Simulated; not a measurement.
# Relaxation around a Mo vacancy in Na₂MoO₄

A Mo vacancy in Na₂MoO₄, a crystal with space group Fd3̄m: charge state −4, in a supercell of 55 atoms. The atoms were relaxed with PBEsol.

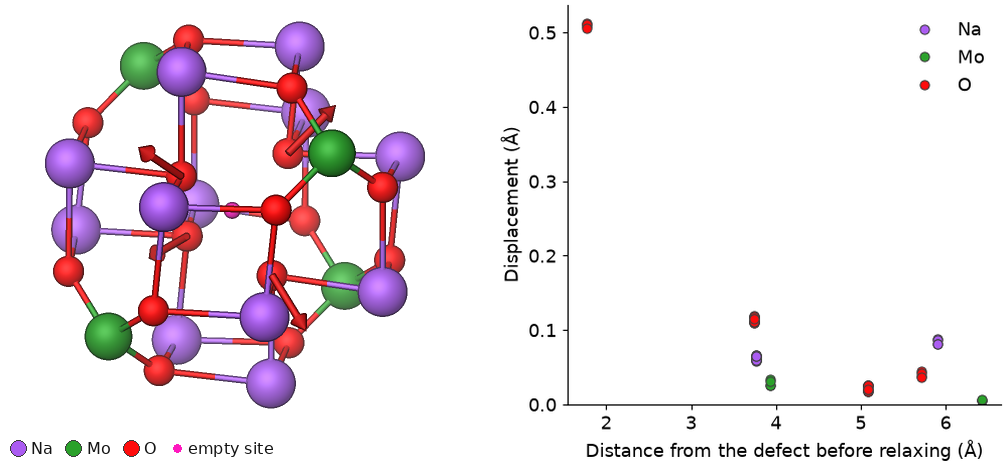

Left: the surroundings of the defect before relaxing, with arrows 3 times as long as the displacements. Right: how far each atom moves.

The nearest neighbours of the empty site are four O. Their distance from it grows from 1.77 to 2.28 Å on average. The largest displacement is 0.51 Å; beyond 4.5 Å, half the shortest distance between a defect and its periodic image, no atom moves by more than 0.09 Å.

Cost of the run (relaxation of atoms, PBEsol, Na16Mo7O32, 55 atoms, charge -4, k-mesh 1×1×1, cutoff 420 eV): 90 s of wall time on 8 threads of Arm Neoverse V2, shared host.
